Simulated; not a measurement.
# (ClBe-mu-OH)2 (Be2Cl2H2O2): single points with varied inputs

Aim: run (ClBe-mu-OH)2 (Be2Cl2H2O2) under a spread of inputs, and see what each costs and gives.

Computed with an electronic-structure code, Gaussian basis. Level: the settings change from run to run.

**1. The molecule**

An earlier r2SCAN-D4/def2-SVP relaxation fixed the geometry.

8 atoms, charge 0, spin multiplicity 1.

Atoms are counted from 1 here; the program's logs count them from 0.

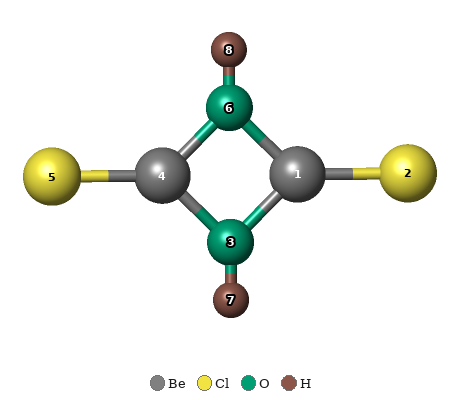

The geometry (beryllium grey, chlorine yellow, oxygen teal, hydrogen brown); atoms are numbered from 1 in the order of the file.

Geometry (Å):

```xyz
8
Be2Cl2H2O2
Be   -0.38283    0.96876    0.45664
Cl   -1.00490    2.55138    1.20503
O     0.38649    0.57027   -0.88540
Be    0.38136   -0.96882   -0.45749
Cl    1.00792   -2.55104   -1.20299
O    -0.38861   -0.57045    0.88420
H     0.72013    1.05864   -1.64249
H    -0.71955   -1.05875    1.64251
```

**2. r2SCANh/x2c-TZVPPall**

Options: finite nuclei.

Contents of in.yaml:

```yaml
crystal:
  periodic: [false, false, false]
  atoms:
    - {symbol: Be, position_ang: [-0.382828, 0.968756, 0.456638]}
    - {symbol: Cl, position_ang: [-1.004895, 2.551379, 1.205028]}
    - {symbol: O, position_ang: [0.386487, 0.570265, -0.885400]}
    - {symbol: Be, position_ang: [0.381357, -0.968816, -0.457487]}
    - {symbol: Cl, position_ang: [1.007921, -2.551044, -1.202994]}
    - {symbol: O, position_ang: [-0.388615, -0.570446, 0.884197]}
    - {symbol: H, position_ang: [0.720133, 1.058641, -1.642486]}
    - {symbol: H, position_ang: [-0.719550, -1.058745, 1.642515]}
basis:
  gaussian: {orbitals: x2c-TZVPPall, nuclear_model: gaussian}
hamiltonian: {xc: {name: r2SCANh}}
```

Launch:

```console
$ dft run in.yaml --threads 2 --pin off --events-out ev --progress --plain --max-ram 4352MiB
```

Standard output:

```text
Functional definition: r2SCANh
  name "r2SCANh"
  cite "Bursch, Neugebauer, Ehlert & Grimme, J. Chem. Phys. 156, 134105 (2022) doi:10.1063/5.0086040"
  cite "Furness, Kaplan, Ning, Perdew & Sun, J. Phys. Chem. Lett. 11, 8208 (2020) doi:10.1021/acs.jpclett.0c02405"
  cite "Furness, Kaplan, Ning, Perdew & Sun, J. Phys. Chem. Lett. 11, 9248 (2020) doi:10.1021/acs.jpclett.0c03077"
  parent r2scan
  parameter a = 0.1
  parameter k0 = 0.174
  parameter k1 = 0.065
  parameter a1 = 4.9479
  exchange = (1 - a)*r2scan_x(k0 = k0, k1 = k1, a1 = a1) + a*exact_x
  correlation = r2scan_c
1296 factors; their error is unknown
mean field evaluation 1: about -30054.2896 eV, gradient 7.3e1 eV
mean field evaluation 2: about -30040.8467 eV, gradient 1.1e2 eV
mean field evaluation 4: about -30062.6225 eV, gradient 3.8e0 eV
mean field evaluation 8: about -30062.6461 eV, gradient 2.7e-2 eV
mean field evaluation 16: about -30062.6698 eV, gradient 7.8e-5 eV
mean field -30062.66981028 eV, -1104.7827383185 hartree, gradient 7.8e-5 eV, S^2 0.000000; 0 other end points of the search recorded, 0 dependent functions left out
reference -30062.66982351 eV, -1104.7827388044 hartree; 30, 30 occupied and 182, 182 virtual orbitals, 1296 factors
Total energy: -30062.66982351 eV, -1104.7827388044 hartree
Relativity: scalar
```

Wall time 4.6 s (2 threads of Intel Xeon Platinum 8488C, shared host).

**3. r2SCAN/def2-mTZVPP**

This run has atoms shaken by 0.15 Å, rVV10 dispersion, the search for lower states set to off.

Contents of in.yaml:

```yaml
crystal:
  periodic: [false, false, false]
  atoms:
    - {symbol: Be, position_ang: [-0.682252, 0.959140, 0.621039]}
    - {symbol: Cl, position_ang: [-1.102261, 2.565175, 1.098260]}
    - {symbol: O, position_ang: [0.488204, 0.725179, -0.983399]}
    - {symbol: Be, position_ang: [0.374528, -0.899804, -0.613601]}
    - {symbol: Cl, position_ang: [1.216400, -2.533213, -1.121540]}
    - {symbol: O, position_ang: [-0.374774, -0.673138, 1.061215]}
    - {symbol: H, position_ang: [0.905333, 1.333089, -1.645152]}
    - {symbol: H, position_ang: [-0.525287, -0.825956, 1.563583]}
basis:
  gaussian: {orbitals: def2-mTZVPP}
hamiltonian: {xc: {name: r2SCAN}, dispersion: rvv10}
scf: {lower_state_search: off}
output: {forces: true}
```

Launched as before.

Standard output (excerpt; [...] marks lines left out):

```text
Functional definition: r2SCAN+rVV10
  name "r2SCAN+rVV10"
  cite "Furness, Kaplan, Ning, Perdew & Sun, J. Phys. Chem. Lett. 11, 8208 (2020) doi:10.1021/acs.jpclett.0c02405"
  cite "Furness, Kaplan, Ning, Perdew & Sun, J. Phys. Chem. Lett. 11, 9248 (2020) doi:10.1021/acs.jpclett.0c03077"
  cite "Vydrov & Van Voorhis, J. Chem. Phys. 133, 244103 (2010) doi:10.1063/1.3521275"
  cite "Sabatini, Gorni & de Gironcoli, Phys. Rev. B 87, 041108(R) (2013) doi:10.1103/PhysRevB.87.041108"
  cite "Ning et al., Phys. Rev. B 106, 075422 (2022) doi:10.1103/PhysRevB.106.075422"
  parent "r2scan"
[...]
1186 factors; their error is unknown
[...]
mean field -29963.43983531 eV, -1101.1361039987 hartree, gradient 1.8e-6 eV, S^2 0.000000; 0 other end points of the search recorded, 0 dependent functions left out
[...]
reference -29963.43985156 eV, -1101.1361045958 hartree; 30, 30 occupied and 104, 104 virtual orbitals, 1186 factors
Total energy: -29963.43985156 eV, -1101.1361045958 hartree
Atom 0 at    -0.682252     0.959140     0.621039 Å, force     2.603534    -3.643539    -1.368432 eV/Å
Atom 1 at    -1.102261     2.565175     1.098260 Å, force    -0.878780     2.080167     0.785684 eV/Å
Atom 2 at     0.488204     0.725179    -0.983399 Å, force    -1.160962    -1.446108     1.333856 eV/Å
Atom 3 at     0.374528    -0.899804    -0.613601 Å, force     0.957682     1.081503     0.847573 eV/Å
Atom 4 at     1.216400    -2.533213    -1.121540 Å, force    -0.580063     0.750849     0.096345 eV/Å
Atom 5 at    -0.374774    -0.673138     1.061215 Å, force    32.738406    36.964711  -112.789372 eV/Å
Atom 6 at     0.905333     1.333089    -1.645152 Å, force    -0.831670    -1.228113     1.075598 eV/Å
Atom 7 at    -0.525287    -0.825956     1.563583 Å, force   -32.848146   -34.559470   110.018749 eV/Å
Dipole moment:    -0.260351     0.341786     0.039245 e Å
Checks for a lower state left out: stability, starts, cluster_reference, orbital_swaps, neighbouring_geometries, increment
```

It took 3.1 s on 2 threads of Intel Xeon Platinum 8488C, shared host.

Largest force 123.124 eV/Å, dipole 2.07 D.

**4. PBE0/def2-TZVPP**

Options: unrestricted orbitals, coordinates scaled by 1.12, D3(BJ) with three-body dispersion.

Contents of in.yaml:

```yaml
crystal:
  periodic: [false, false, false]
  atoms:
    - {symbol: Be, position_ang: [-0.428767, 1.085007, 0.511434]}
    - {symbol: Cl, position_ang: [-1.125483, 2.857544, 1.349631]}
    - {symbol: O, position_ang: [0.432865, 0.638697, -0.991648]}
    - {symbol: Be, position_ang: [0.427120, -1.085074, -0.512386]}
    - {symbol: Cl, position_ang: [1.128872, -2.857169, -1.347354]}
    - {symbol: O, position_ang: [-0.435248, -0.638900, 0.990300]}
    - {symbol: H, position_ang: [0.806548, 1.185678, -1.839584]}
    - {symbol: H, position_ang: [-0.805896, -1.185795, 1.839617]}
basis:
  gaussian: {orbitals: def2-TZVPP}
magnetization: {spin_polarized: true, initial_magnetization: 0}
hamiltonian: {xc: {name: PBE0}, dispersion: d3bjatm}
scf: {omitted_lower_state_checks: [starts]}
output: {forces: true}
```

The command is unchanged.

Standard output (excerpt; [...] marks lines left out):

```text
Functional definition: PBE0
  name "PBE0"
  cite "Adamo & Barone, J. Chem. Phys. 110, 6158 (1999) doi:10.1063/1.478522"
  cite "Perdew, Burke & Ernzerhof, Phys. Rev. Lett. 77, 3865 (1996) doi:10.1103/PhysRevLett.77.3865"
  parent pbe
[...]
1352 factors; their error is unknown
[...]
mean field -29970.19558772 eV, -1101.3843733206 hartree, gradient 5.1e-6 eV, S^2 0.000000; 0 other end points of the search recorded, 0 dependent functions left out
[...]
reference -29970.19562603 eV, -1101.3843747283 hartree; 30, 30 occupied and 182, 182 virtual orbitals, 1352 factors
Total energy: -29970.35285872 eV, -1101.3901529233 hartree
Atom 0 at    -0.428767     1.085007     0.511434 Å, force     0.172327    -0.425792    -0.197596 eV/Å
Atom 1 at    -1.125483     2.857544     1.349631 Å, force     0.889467    -2.263998    -1.071091 eV/Å
Atom 2 at     0.432865     0.638697    -0.991648 Å, force     0.282135     0.403973    -0.625954 eV/Å
Atom 3 at     0.427120    -1.085074    -0.512386 Å, force    -0.163444     0.426564     0.203794 eV/Å
Atom 4 at     1.128872    -2.857169    -1.347354 Å, force    -0.896836     2.263414     1.066156 eV/Å
Atom 5 at    -0.435248    -0.638900     0.990300 Å, force    -0.271352    -0.404353     0.629889 eV/Å
Atom 6 at     0.806548     1.185678    -1.839584 Å, force    -1.609156    -2.355526     3.652892 eV/Å
Atom 7 at    -0.805896    -1.185795     1.839617 Å, force     1.596859     2.355718    -3.658090 eV/Å
Dipole moment:    -0.000943    -0.000073    -0.000780 e Å
Checks for a lower state left out: starts
```

Run time: 7 s. Hardware: 2 threads of Intel Xeon Platinum 8488C, shared host; peak memory 0.73 GiB.

Largest force 4.635 eV/Å, dipole 0.01 D, ⟨S²⟩ 0.000.

**5. r2SCAN50/def2-mTZVP**

Set apart from the defaults: multiplicity 3.

Contents of in.yaml:

```yaml
crystal:
  periodic: [false, false, false]
  atoms:
    - {symbol: Be, position_ang: [-0.382828, 0.968756, 0.456638]}
    - {symbol: Cl, position_ang: [-1.004895, 2.551379, 1.205028]}
    - {symbol: O, position_ang: [0.386487, 0.570265, -0.885400]}
    - {symbol: Be, position_ang: [0.381357, -0.968816, -0.457487]}
    - {symbol: Cl, position_ang: [1.007921, -2.551044, -1.202994]}
    - {symbol: O, position_ang: [-0.388615, -0.570446, 0.884197]}
    - {symbol: H, position_ang: [0.720133, 1.058641, -1.642486]}
    - {symbol: H, position_ang: [-0.719550, -1.058745, 1.642515]}
basis:
  gaussian: {orbitals: def2-mTZVP}
magnetization: {spin_polarized: true, initial_magnetization: 2}
hamiltonian: {xc: {name: r2SCAN50}}
```

The command is unchanged.

Standard output (excerpt; [...] marks lines left out):

```text
Functional definition: r2SCAN50
  name "r2SCAN50"
  cite "Bursch, Neugebauer, Ehlert & Grimme, J. Chem. Phys. 156, 134105 (2022) doi:10.1063/5.0086040"
  cite "Furness, Kaplan, Ning, Perdew & Sun, J. Phys. Chem. Lett. 11, 8208 (2020) doi:10.1021/acs.jpclett.0c02405"
  cite "Furness, Kaplan, Ning, Perdew & Sun, J. Phys. Chem. Lett. 11, 9248 (2020) doi:10.1021/acs.jpclett.0c03077"
  parent r2scan
[...]
1156 factors; integrals over basis functions are off by at most 8.8e-4 eV
[...]
mean field -29972.82750882 eV, -1101.4810946369 hartree, gradient 9.7e-6 eV, S^2 2.005167; 6 other end points of the search recorded, 0 dependent functions left out
reference -29972.82752245 eV, -1101.4810951380 hartree; 31, 29 occupied and 89, 91 virtual orbitals, 1156 factors
Total energy: -29972.82752245 eV, -1101.4810951380 hartree
```

Run time: 22 s. Hardware: 2 threads of Intel Xeon Platinum 8488C, shared host.

⟨S²⟩ 2.005.

**6. The runs in one table**

```tsv
level	charge	multiplicity	geometry	functions	energy (eV)	time
r2SCANh/x2c-TZVPPall	0	1	relaxed	212	-30062.670	4.6 s
r2SCAN/def2-mTZVPP	0	1	shaken	134	-29963.440	3.1 s
PBE0/def2-TZVPP	0	1	scaled	212	-29970.353	7 s
r2SCAN50/def2-mTZVP	0	3	relaxed	120	-29972.828	22 s
```

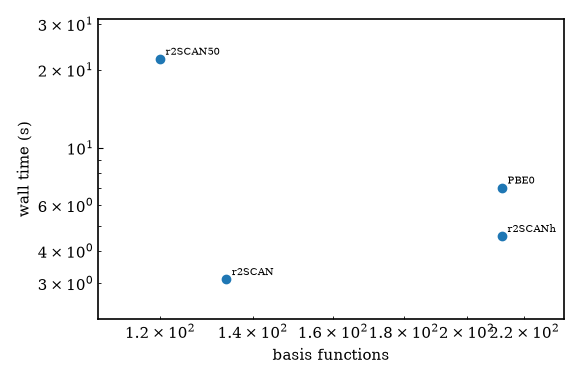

Wall time against the number of basis functions (shared host).

**7. Summary of results**

```
quantity                      value
    runs                          4
quickest  r2SCAN/def2-mTZVPP, 3.1 s
 slowest  r2SCAN50/def2-mTZVP, 22 s
```

**Reading.** The runs differ in state or geometry as well as level, so their energies can't be set against each other. Run time spans a factor of 7, from r2SCAN/def2-mTZVPP to r2SCAN50/def2-mTZVP. The jobs differ in tasks and options as well as level.
